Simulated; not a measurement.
# Monolayer H-MoSe2 in a field along the normal: induced dipole (PBEsol)

A gate puts a field across monolayer H-MoSe2. How large is the induced dipole, and what happens to the gap?

All values are computed: unnamed code, PBEsol, plane waves, no spin–orbit coupling; sawtooth field with a dipole correction, atoms held at their zero-field places, cell area 9.39 Å². The field is the one in the vacuum. Energy changes count from the zero-field run.

| field (V/Å) | dipole (e·Å) | energy change (meV) | gap on the path (eV) |
| --- | --- | --- | --- |
| 0.05 | 0.014 | -0.4 | 1.50 |
| 0.1 | 0.029 | -1.4 | 1.50 |
| 0.2 | 0.057 | -5.7 | 1.50 |
| 0.3 | ? | ? | ? |
| 0.4 | 0.115 | -23.0 | 1.50 |

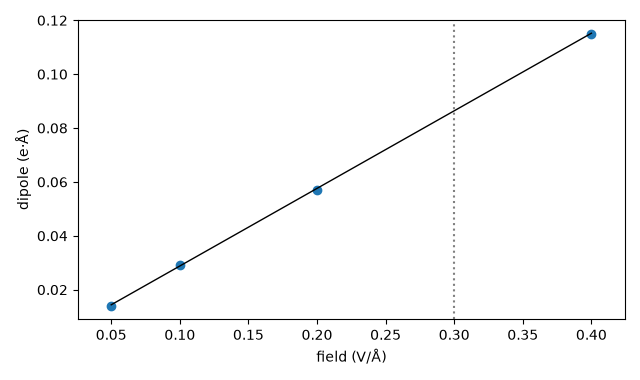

The shown rows (points), the fit (line) and the place of the withheld row (dotted).

**Fit.** A least-squares line through the shown values, as rounded, is dipole = 0.000 + 0.288 × field (V/Å); it misses them by 0.001 e·Å at most. The fit misses the rows by 0.000 e·Å on average, and their plain mean by 0.032 e·Å, so the fit does better. The slope is the electronic polarisability of the cell, α = 0.288 e·Å²/V. It also sets the energy, −αF²/2 for a sheet without a dipole of its own: -23.0 meV at 0.4 V/Å. From the weakest to the strongest field the gap on the path changes by +0.00 eV.

**The withheld row.** The prediction is 0.000 + 0.288 × (0.3) = 0.086 e·Å. The run gave dipole 0.086 e·Å, energy change -12.9 meV, gap on the path 1.50 eV. The miss in dipole is +0.000 e·Å, within the scatter of the fitted rows. The mean of the shown rows would have missed by +0.032 e·Å.

Ions don't move, so the lattice part of the screening is missing; semilocal functionals overestimate polarisabilities somewhat.

Wall times in the study that this comes from, which may hold more runs than are used here (MoSe2, 3 atoms, cutoff 420 eV), all on 4 threads of Arm Neoverse V1, shared host:

| run | level | k-mesh | runs | wall time |
| --- | --- | --- | --- | --- |
| relaxation of atoms | PBEsol+D3(BJ) | 6×6×1 | 1 | 4.8 s |
| SCF, states at listed k-points and DOS | PBEsol | 12×12×1 | 1 | 8.5 s |
| SCF and bands | PBEsol | 12×12×1 | 5 | 9 to 11 s each |
